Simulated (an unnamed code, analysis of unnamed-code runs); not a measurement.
# V_O in SiO2 (P3_121), charge +1

Wanted: the geometry of V_O at charge +1 in SiO2 (P3_121), and the states that it brings. We take a cell of 72 host atoms with 1 O taken out.

Program: the unnamed code. Level of theory: plane-wave PAW DFT, PBE; relaxation and single points of a defect supercell at fixed charge in a uniform background. Results are calculated unless marked as measured.

**1. Set-up**

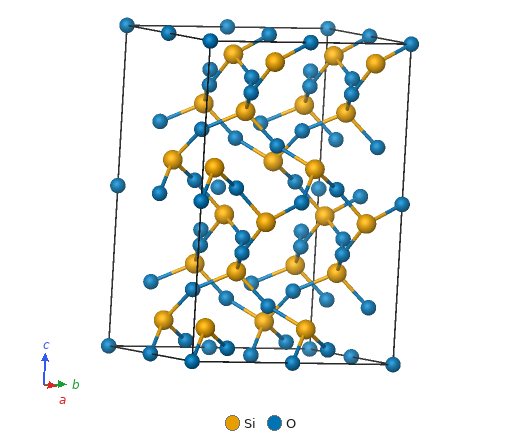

The starting structure, seen from a free direction (silicon orange, oxygen blue). Bonds to atoms that aren't drawn are left out. Some periodic images of atoms are drawn too.

The cell holds 71 atoms: 24 Si and 47 O. Its edges and angles: a = 10.042 Å, b = 10.042 Å, c = 11.019 Å, α = 90.0°, β = 90.0°, γ = 120.0°. It derives from SiO2 (space group P3_121). Nearest the centre at fractional (0.293, 0.421, 0.564): Si10 at 1.63 Å, Si29 at 1.63 Å, O9 at 2.63 Å, O34 at 2.65 Å, O33 at 2.65 Å, O15 at 2.65 Å, O4 at 2.68 Å, O14 at 2.68 Å. The cell carries charge +1.

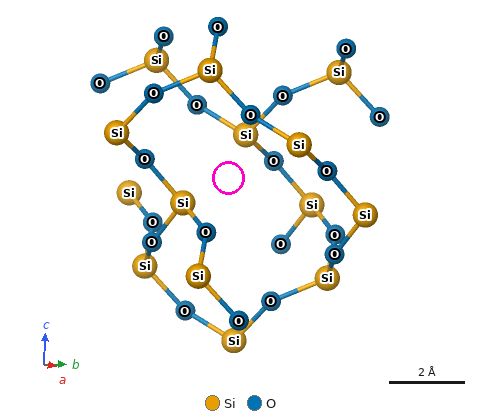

The atoms within 5 Å of the centre. A ring marks the centre wherever it is empty.

The host's dielectric constants go in as inputs: (2.49, 2.49, 2.52) for the electrons alone, (4.64, 4.64, 4.86) with the ions, computed on the host (DFPT, PBEsol, on the r2SCAN cell), and a cell off the functional's own equilibrium shifts the ionic part.

The cell's shortest repeat is 10.0 Å.

The run is spin-polarised, with the moment locked to 1 μB.

**2. Geometry, PBE**

Each atom starts 0.05 Å or so off its site in a random direction. Forces are taken at the zone centre alone. The cell holds 1 electron fewer than the neutral one, with a uniform background that keeps it neutral on the whole. The electron count is odd, so at least one spin is unpaired; this run locks the moment at 1 μB.

Input file qp1_M1.relax_smeared/input.yaml:

```yaml
crystal:
  lattice:
    - [10.04161212, 0.0, 0.0]
    - [-5.02080606, 8.69629119, 0.0]
    - [0.0, 0.0, 11.01850023]
  atoms:
    - { symbol: Si, position: [0.26176461, 0.26176461, 0.0] }
    - { symbol: Si, position: [0.0, 0.23823539, 0.33333333] }
    - { symbol: Si, position: [0.23823539, 0.0, 0.16666667] }
    - { symbol: O, position: [0.1279374, 0.20722399, 0.39723509] }
    - { symbol: O, position: [0.29277601, 0.42071341, 0.06390176] }
    - { symbol: O, position: [0.07928659, 0.3720626, 0.23056842] }
    - { symbol: O, position: [0.20722399, 0.1279374, 0.10276491] }
    - { symbol: O, position: [0.3720626, 0.07928659, 0.26943158] }
    - { symbol: O, position: [0.42071341, 0.29277601, 0.43609824] }
    - { symbol: Si, position: [0.26176461, 0.26176461, 0.5] }
    - { symbol: Si, position: [0.0, 0.23823539, 0.83333333] }
    - { symbol: Si, position: [0.23823539, 0.0, 0.66666667] }
    - { symbol: O, position: [0.1279374, 0.20722399, 0.89723509] }
    - { symbol: O, position: [0.07928659, 0.3720626, 0.73056842] }
    - { symbol: O, position: [0.20722399, 0.1279374, 0.60276491] }
    - { symbol: O, position: [0.3720626, 0.07928659, 0.76943158] }
    - { symbol: O, position: [0.42071341, 0.29277601, 0.93609824] }
    - { symbol: Si, position: [0.26176461, 0.76176461, 0.0] }
    - { symbol: Si, position: [0.0, 0.73823539, 0.33333333] }
    - { symbol: Si, position: [0.23823539, 0.5, 0.16666667] }
    - { symbol: O, position: [0.1279374, 0.70722399, 0.39723509] }
    - { symbol: O, position: [0.29277601, 0.92071341, 0.06390176] }
    - { symbol: O, position: [0.07928659, 0.8720626, 0.23056842] }
    - { symbol: O, position: [0.20722399, 0.6279374, 0.10276491] }
    - { symbol: O, position: [0.3720626, 0.57928659, 0.26943158] }
    - { symbol: O, position: [0.42071341, 0.79277601, 0.43609824] }
    - { symbol: Si, position: [0.26176461, 0.76176461, 0.5] }
    - { symbol: Si, position: [0.0, 0.73823539, 0.83333333] }
    - { symbol: Si, position: [0.23823539, 0.5, 0.66666667] }
    - { symbol: O, position: [0.1279374, 0.70722399, 0.89723509] }
    - { symbol: O, position: [0.29277601, 0.92071341, 0.56390176] }
    - { symbol: O, position: [0.07928659, 0.8720626, 0.73056842] }
    - { symbol: O, position: [0.20722399, 0.6279374, 0.60276491] }
    - { symbol: O, position: [0.3720626, 0.57928659, 0.76943158] }
    - { symbol: O, position: [0.42071341, 0.79277601, 0.93609824] }
    - { symbol: Si, position: [0.76176461, 0.26176461, 0.0] }
    - { symbol: Si, position: [0.5, 0.23823539, 0.33333333] }
    - { symbol: Si, position: [0.73823539, 0.0, 0.16666667] }
    - { symbol: O, position: [0.6279374, 0.20722399, 0.39723509] }
    - { symbol: O, position: [0.79277601, 0.42071341, 0.06390176] }
    - { symbol: O, position: [0.57928659, 0.3720626, 0.23056842] }
    - { symbol: O, position: [0.70722399, 0.1279374, 0.10276491] }
    - { symbol: O, position: [0.8720626, 0.07928659, 0.26943158] }
    - { symbol: O, position: [0.92071341, 0.29277601, 0.43609824] }
    - { symbol: Si, position: [0.76176461, 0.26176461, 0.5] }
    - { symbol: Si, position: [0.5, 0.23823539, 0.83333333] }
    - { symbol: Si, position: [0.73823539, 0.0, 0.66666667] }
    - { symbol: O, position: [0.6279374, 0.20722399, 0.89723509] }
    - { symbol: O, position: [0.79277601, 0.42071341, 0.56390176] }
    - { symbol: O, position: [0.57928659, 0.3720626, 0.73056842] }
    - { symbol: O, position: [0.70722399, 0.1279374, 0.60276491] }
    - { symbol: O, position: [0.8720626, 0.07928659, 0.76943158] }
    - { symbol: O, position: [0.92071341, 0.29277601, 0.93609824] }
    - { symbol: Si, position: [0.76176461, 0.76176461, 0.0] }
    - { symbol: Si, position: [0.5, 0.73823539, 0.33333333] }
    - { symbol: Si, position: [0.73823539, 0.5, 0.16666667] }
    - { symbol: O, position: [0.6279374, 0.70722399, 0.39723509] }
    - { symbol: O, position: [0.79277601, 0.92071341, 0.06390176] }
    - { symbol: O, position: [0.57928659, 0.8720626, 0.23056842] }
    - { symbol: O, position: [0.70722399, 0.6279374, 0.10276491] }
    - { symbol: O, position: [0.8720626, 0.57928659, 0.26943158] }
    - { symbol: O, position: [0.92071341, 0.79277601, 0.43609824] }
    - { symbol: Si, position: [0.76176461, 0.76176461, 0.5] }
    - { symbol: Si, position: [0.5, 0.73823539, 0.83333333] }
    - { symbol: Si, position: [0.73823539, 0.5, 0.66666667] }
    - { symbol: O, position: [0.6279374, 0.70722399, 0.89723509] }
    - { symbol: O, position: [0.79277601, 0.92071341, 0.56390176] }
    - { symbol: O, position: [0.57928659, 0.8720626, 0.73056842] }
    - { symbol: O, position: [0.70722399, 0.6279374, 0.60276491] }
    - { symbol: O, position: [0.8720626, 0.57928659, 0.76943158] }
    - { symbol: O, position: [0.92071341, 0.79277601, 0.93609824] }
  host:
    repeats: [2, 2, 2]
    atoms:
      - { symbol: Si, position: [0.52352922, 0.52352922, 0.0] }
      - { symbol: Si, position: [0.0, 0.47647078, 0.66666667] }
      # ... 7 more atoms of the perfect host
total_charge: 1
basis:
  ecutwfc: 420
  xc_grid: 2
hamiltonian:
  xc: pbe
  pseudopotentials: { kind: paw, paw: { folder: soft_1 } }
kpoints:
  mp_grid: { grid: [1, 1, 1] }
magnetization:
  spin_polarized: true
  initial_magnetization: 1
  spin_locking: { lock_magnetization: hard }
scf:
  occupations: { method: fermi_dirac, width: 0.01 }
  max_iter: 60
output:
  forces: true
  charged_corrections:
    epsilon: [2.49, 2.49, 2.52]
    static_epsilon: [4.64, 4.64, 4.86]
    defect_position: [0.292776, 0.420713, 0.563902]
relax:
  f_tol: 0.01
  max_steps: 80
  random_displacement: { amplitude: 0.05, seed: 6547 }
checkpoint:
  write: "../qp1_M1.relax_smeared.run"
  compress: false
  write_wavefunctions: true
  write_every: 100000
```

Run with:

```sh
$ dft run input.yaml --threads 4 --pin off --max-ram 11304MiB --backend cpu --events-out ev --progress --plain --runs-dir out
```

Numbers of over 12 decimals in the logs are rounded to 6 here.

Output:

```text
[... repeated set-up lines and file paths are left out, and long positions are rounded to six places ...]
Engine: dft, aarch64-unknown-linux-gnu
Pseudopotentials: kind: paw
Pseudopotential: Si, paw, valence charge 4, recommended cutoff 420 eV (normal), soft_1/Si.paw
Pseudopotential: O, paw, valence charge 6, recommended cutoff 420 eV (normal), soft_1/O.paw
Functional definition: PBE
  parameter kappa = 0.804
  parameter beta = 0.066725
  exchange = pbe_x(kappa = kappa, mu = beta*pi^2/3)
  correlation = pbe_c(beta = beta)
Crystal: 71 atoms, lattice volume = 962.188 Å³
Basis set: ecut = 420 eV, 18793 PW (Γ), exchange–correlation on 144×144×150 points (8 copies of the dense FFT grid, shifted against one another)
Bands: 260, of which v1, the nominal top of the filled ones, is band 189 counted from 1 (188 counted from 0)
Symmetry: 1 space group operations
k-points: 1
Non-local potential: Si, projectors of the file, l = 0: 2, l = 1: 2, l = 2: 1
Non-local potential: O, projectors of the file, l = 0: 2, l = 1: 2, l = 2: 1
PAW form: soft (Blöchl's): semilocal exchange-correlation on the pseudo side does not see the compensation charge
PAW one-centre angular grid: Si, 110 points (default); XC on 64 Gauss nodes
PAW one-centre angular grid: O, 110 points (default); XC on 64 Gauss nodes
Initial density: superposition of atomic densities (chi_scale 0.1, normalization cell, long waves kept (reshape's long-wave potential 0.19 eV rms))
Starting moments: Σ|m| = 1 μB on 71 of 71 sites
Initial wavefunctions: pseudopotential atomic-orbital guess
Functional: x = pbe(κ = 0.804, μ = 0.219515), c = pbe(β = 0.066725)
SCF iter   1: F=—  HF=-42050.021029 eV  |F-HF|=—  |Δ(HF+E_count)|=         —  Δρ=6.68e-2 (↑6.56e-2 ↓6.68e-2)  dr2=1.55e2  dr2_m=1.28e-1  M=1.000 μB ∫|m|=1.040 μB  β_m=0.30  ethr=3.10e-3  ⟨swp⟩=6.0  Hψ=2312  notcnv=0  defer=79
preconditioner: auto → Resta (q_TF=auto, 2.334 Å⁻¹)  ε∞=2.7  [insulator: Δε(μ)=2.605 eV  Ē_g=17.637 eV  σ=0.010 eV  W_gap=1.00  n_scr=212 (ndim 8)  ℏωp=23.2 eV  f_vac=0.012  D(μ)=0.00/eV (n_scr^D=0)  ε∞_Penn≈2.7]
spin=Collinear: Resta preconditioning applied to the charge; magnetization (m = ρ↑ − ρ↓) channel mixes plain (no charge-response kernel on spin).
SCF iter   2: F=—  HF=-42013.809614 eV  |F-HF|=—  |Δ(HF+E_count)|=    3.62e1  Δρ=2.94e-2 (↑2.86e-2 ↓2.94e-2)  dr2=3.18e1  dr2_m=6.31e-2  M=1.000 μB ∫|m|=1.032 μB  β_m=0.41  ethr=3.10e-3  ⟨swp⟩=3.5  Hψ=994  notcnv=0  defer=134
SCF iter   3: F=—  HF=-42007.074093 eV  |F-HF|=—  |Δ(HF+E_count)|=    6.74e0  Δρ=1.28e-2 (↑1.28e-2 ↓1.27e-2)  dr2=3.09e0  dr2_m=1.13e-2  M=1.000 μB ∫|m|=1.133 μB  β_m=0.68  ethr=3.10e-3  ⟨swp⟩=3.5  Hψ=865  notcnv=0  defer=134
SCF iter   4: F=—  HF=-42007.187506 eV  |F-HF|=—  |Δ(HF+E_count)|=   1.13e-1  Δρ=2.31e-3 (↑1.93e-3 ↓2.31e-3)  dr2=1.60e-1  dr2_m=2.04e-3  M=1.000 μB ∫|m|=1.085 μB  β_m=0.62  ethr=8.19e-4  ⟨swp⟩=3.5  Hψ=984  notcnv=0  defer=134
SCF iter   5: F=—  HF=-42007.199688 eV  |F-HF|=—  |Δ(HF+E_count)|=   1.22e-2  Δρ=1.03e-3 (↑7.45e-4 ↓1.03e-3)  dr2=2.55e-2  dr2_m=1.05e-3  M=1.000 μB ∫|m|=1.065 μB  β_m=0.69  ethr=4.25e-5  ⟨swp⟩=3.5  Hψ=780  notcnv=0  defer=134
SCF iter   6: F=—  HF=-42007.218632 eV  |F-HF|=—  |Δ(HF+E_count)|=   1.89e-2  Δρ=5.29e-4 (↑3.78e-4 ↓5.29e-4)  dr2=7.02e-3  dr2_m=1.86e-4  M=1.000 μB ∫|m|=1.057 μB  β_m=0.72  ethr=6.77e-6  ⟨swp⟩=3.0  Hψ=763  notcnv=0  defer=134
SCF iter   7: F=—  HF=-42007.222875 eV  |F-HF|=—  |Δ(HF+E_count)|=   4.24e-3  Δρ=4.92e-4 (↑2.55e-4 ↓4.92e-4)  dr2=6.40e-3  dr2_m=2.86e-4  M=1.000 μB ∫|m|=1.055 μB  β_m=0.57  ethr=1.86e-6  ⟨swp⟩=3.0  Hψ=760  notcnv=0  defer=134
SCF iter   8: F=—  HF=-42007.222853 eV  |F-HF|=—  |Δ(HF+E_count)|=   2.20e-5  Δρ=8.00e-5 (↑8.00e-5 ↓7.82e-5)  dr2=1.78e-4  dr2_m=4.59e-6  M=1.000 μB ∫|m|=1.058 μB  β_m=0.59  ethr=1.70e-6  ⟨swp⟩=2.0  Hψ=645  notcnv=0  defer=134
SCF iter   9: F=—  HF=-42007.222440 eV  |F-HF|=—  |Δ(HF+E_count)|=   4.13e-4  Δρ=3.06e-5 (↑2.97e-5 ↓3.06e-5)  dr2=3.00e-5  dr2_m=6.10e-7  M=1.000 μB ∫|m|=1.058 μB  β_m=0.64  ethr=4.71e-8  ⟨swp⟩=2.0  Hψ=834  notcnv=0  defer=134
SCF iter  10: F=—  HF=-42007.222492 eV  |F-HF|=—  |Δ(HF+E_count)|=   5.19e-5  Δρ=1.50e-5 (↑1.20e-5 ↓1.50e-5)  dr2=6.28e-6  dr2_m=1.70e-7  M=1.000 μB ∫|m|=1.058 μB  β_m=0.63  ethr=7.96e-9  ⟨swp⟩=2.0  Hψ=757  notcnv=0  defer=134
SCF iter  11: F=—  HF=-42007.222500 eV  |F-HF|=—  |Δ(HF+E_count)|=   7.85e-6  Δρ=4.24e-6 (↑4.01e-6 ↓4.24e-6)  dr2=5.06e-7  dr2_m=2.38e-8  M=1.000 μB ∫|m|=1.058 μB  β_m=0.71  ethr=6.63e-10  ⟨swp⟩=4.0  Hψ=1549  notcnv=0
SCF iter  12: F=-42007.222501 eV  HF=-42007.222501 eV  |F-HF|=5.14e-8  |Δ(HF+E_count)|=   1.25e-6  Δρ=3.05e-6 (↑2.05e-6 ↓3.05e-6)  dr2=2.26e-7  dr2_m=9.05e-9  M=1.000 μB ∫|m|=1.058 μB  ethr=1.34e-10  ⟨swp⟩=3.0  Hψ=1159  notcnv=0
SCF 1 converged in 12 iterations: F = -42007.222501 eV  dr2 = 2.26e-7
  greatest PAW one-centre occupation: 0.865 electrons in one spin orbital (limit 2), on the O atom at site 13 (counted from 0), in its partial waves of l = 0
relax step   1: F+E_penalty+E_count = -42007.22250124 eV  Δ(F+E_penalty+E_count) = +0.000e0 eV  max|allowed force component| = 3.412e0 eV/Å  Δτ_max = 0.0000 Å  (12 SCF iters, dr2 threshold 2.50e-6 eV, accepted)
[...]
relax step   6: F+E_penalty+E_count = -42010.59164709 eV  Δ(F+E_penalty+E_count) = -2.390e-2 eV  max|allowed force component| = 1.350e-1 eV/Å  Δτ_max = 0.1000 Å  (10 SCF iters, accepted)
relax step   7: F+E_penalty+E_count = -42010.58999205 eV  Δ(F+E_penalty+E_count) = +1.655e-3 eV  max|allowed force component| = 2.207e-1 eV/Å  Δτ_max = 0.0440 Å  (8 SCF iters, dr2 threshold 1.14e-6 eV, rejected (line search))
relax step   8: F+E_penalty+E_count = -42010.59795881 eV  Δ(F+E_penalty+E_count) = -6.312e-3 eV  max|allowed force component| = 5.171e-2 eV/Å  Δτ_max = 0.0212 Å  (8 SCF iters, accepted)
relax step   9: F+E_penalty+E_count = -42010.60267326 eV  Δ(F+E_penalty+E_count) = -4.714e-3 eV  max|allowed force component| = 3.853e-2 eV/Å  Δτ_max = 0.0500 Å  (8 SCF iters, dr2 threshold 3.92e-7 eV, accepted)
relax step  10: F+E_penalty+E_count = -42010.60386136 eV  Δ(F+E_penalty+E_count) = -1.188e-3 eV  max|allowed force component| = 3.899e-2 eV/Å  Δτ_max = 0.0289 Å  (8 SCF iters, dr2 threshold 2.18e-7 eV, accepted)
relax step  11: F+E_penalty+E_count = -42010.60430047 eV  Δ(F+E_penalty+E_count) = -4.391e-4 eV  max|allowed force component| = 1.591e-2 eV/Å  Δτ_max = 0.0251 Å  (7 SCF iters, dr2 threshold 8.44e-7 eV, accepted)
[...]
relax step  12: F+E_penalty+E_count = -42010.60438626 eV  Δ(F+E_penalty+E_count) = -8.579e-5 eV  max|allowed force component| = 5.961e-3 eV/Å  Δτ_max = 0.0065 Å  (6 SCF iters, accepted)
NSCF: frozen V_eff on 1 k-points
the band table was solved once a step of the walk had ended and its energy, with any forces and stress, was formed, with the checks that follow a solve (2567 applications of the Hamiltonian). They found nothing against the state; [...]
SCF converged after 6 iterations
Stability checked in part: among states of this total moment the steps that led to this state did not find it unstable. No probe was made; neither looks for a lower state of another moment (fixed_total_moment; see scf.lower_state_search)
Magnetization: 1.0000 μB (189.0000 up, 188.0000 down)
Absolute magnetization: 1.0435 μB (∫|ρ↑−ρ↓|, with the PAW one-centre terms)
Spin contamination: 0.0021 ħ² per cell (⟨S²⟩ above its minimum at these occupations)
Per-site moments (μB) at R_I (Å): [(-4.619596165673765e-6, 0.669603), (0.00046133, 0.665011), (4.18411576360739e-5, 0.669826), [... 68 left out ...]
Free energy (F): -42010.604386 eV
Harris-Foulkes:  -42010.604386 eV  (|F-HF|=2.15e-8)
Internal energy: -42010.604386 eV  (E = F + TS)
E sigma→0 (E₀):  -42010.604386 eV
Fermi energy:    3.203329 (↑ 4.703474, ↓ 2.920158) eV
--- Per-component energies (eV) ---
  E_band       = -1837.055604
  E_kinetic    = 9115.603168
  E_local      = -24097.971623  (includes V_loc(G=0)·N_el)
  E_nonlocal   = 2977.605839
  E_hartree    = 8882.865921
  E_xc         = -4731.867608
  E_vxc        = -5456.907541  (∫ρ·V_xc dr)
  E_paw        = -19977.488623  (= ΣΔE_a)
  E_vpaw       = -2141.154795  (= ΣTr[D̂ρ^β])
  E_aug_tail   = 0.039187  (compensation charges beyond the density's cutoff)
  E_ewald      = -14179.390649
  E_smearing   = -0.000000  (= −TS)
  E_closure    = -0.000000  (closes the sum)
  E_deformation_potential = 11.090266  (in the stress; not in F)
  Σ components = -42010.604386   (vs F -42010.604386, Δ=0.00e0)
--- Forces (eV/Å), atoms counted from 1 ---
  atom   1  Si     0.00005474    -0.00043220     0.00190501
  atom   2  Si    -0.00139762     0.00291164     0.00096329
  [... 1 atom left out ...]
  atom   4  O      0.00349885    -0.00178627     0.00496203
  [... 4 atoms left out ...]
  atom   9  O     -0.00596208    -0.00589551     0.00183791
  atom  10  Si     0.00092901     0.00072200    -0.00358965
  [... 3 atoms left out ...]
  atom  14  O     -0.00189563     0.00002218     0.00103413
  atom  15  O      0.00023210     0.00396654    -0.00234066
  [... 9 atoms left out ...]
  atom  25  O      0.00050122     0.00072619    -0.00032058
  atom  26  O     -0.00097717    -0.00224627    -0.00127363
  [... 2 atoms left out ...]
  atom  29  Si    -0.00052645     0.00127201    -0.00298525
  [... 3 atoms left out ...]
  atom  33  O      0.00010389     0.00287417     0.00221280
  atom  34  O      0.00143534     0.00177300     0.00190364
  [... 37 atoms left out ...]
  max |Σ_I F_I| component: 4.17e-5 eV/Å
--- Charged-cell corrections in eV (Makov–Payne, q = +1.000 e, ε = [4.640, 4.640, 4.860]) ---
  F (periodic)     = -42010.604386  (uncorrected; the corrections below are reported, never added to it)
  E_corr1          = +0.439665  (monopole, q²α_M/2ε̄L, of the cell on which ε is isotropic)
  F Makov-Payne    = -42010.164721  (F + E_corr1; no measured alignment; for a localised charge, not one spread in a band: unchecked)
  no potential alignment in this run, which stands beside a crystal: run the host's input off dft write-host-input, and read the two finished runs by dft place-levels (neither reads a slab, a wire or a sheet, whose cell leaves a vacuum)
--- Band table (eV) ---
  k-point 0 ↑: bands = ["-17.3966", "-17.1992", "-16.9796", "-16.9370", [... 252 left out ...] "13.3698", "13.4085", "13.4547", "13.4993"]
  k-point 0 ↓: bands = ["-17.3636", "-17.1470", "-16.9597", "-16.9071", [... 252 left out ...] "13.3823", "13.4197", "13.4626", "13.5123"]
--- Relaxed structure (12 steps of the walk, 10 accepted, 0 SCFs on fresh bases) ---
  F+E_penalty+E_count = -42010.60438626 eV   max|allowed force component| = 5.961e-3 eV/Å
  atoms:
    - { symbol: Si, position: [0.261559, 0.259350, 0.001844] }
    - { symbol: Si, position: [-0.007078, 0.244907, 0.334495] }
    [... 1 atom left out ...]
    - { symbol: O, position: [0.115621, 0.221512, 0.418317] }
    [... 4 atoms left out ...]
    - { symbol: O, position: [0.414959, 0.309856, 0.431266] }
    - { symbol: Si, position: [0.256987, 0.254260, 0.503366] }
    [... 3 atoms left out ...]
    - { symbol: O, position: [0.079927, 0.357874, 0.722160] }
    - { symbol: O, position: [0.215812, 0.123962, 0.603262] }
    [... 9 atoms left out ...]
    - { symbol: O, position: [0.377132, 0.583118, 0.269218] }
    - { symbol: O, position: [0.427308, 0.802975, 0.430221] }
    [... 2 atoms left out ...]
    - { symbol: Si, position: [0.239123, 0.492331, 0.669232] }
    [... 3 atoms left out ...]
    - { symbol: O, position: [0.216129, 0.603215, 0.578996] }
    - { symbol: O, position: [0.376615, 0.572727, 0.765482] }
    [... 37 atoms left out ...]
```

Wall time 2.5 min (4 threads of Arm Neoverse V1, shared host); peak memory 1.7 GiB.

[end of part 1 of 2]

[Logs are printed without paths, hosts, clocks, repeated set-up lines and the standing remarks that a program may print on its own settings, such as how far it seeks lower states.]

[Hosts, paths, dates, database ids (printed as entryN), source tags and the programs' standing remarks are cut or masked in the printed files.]

[A defect's name tells the site on which it was built; relaxed atoms can leave that site.]

[For some hosts the program warned that the k-mesh of the response run may be too coarse for force constants and the static dielectric constant; such warnings are not shown here.]
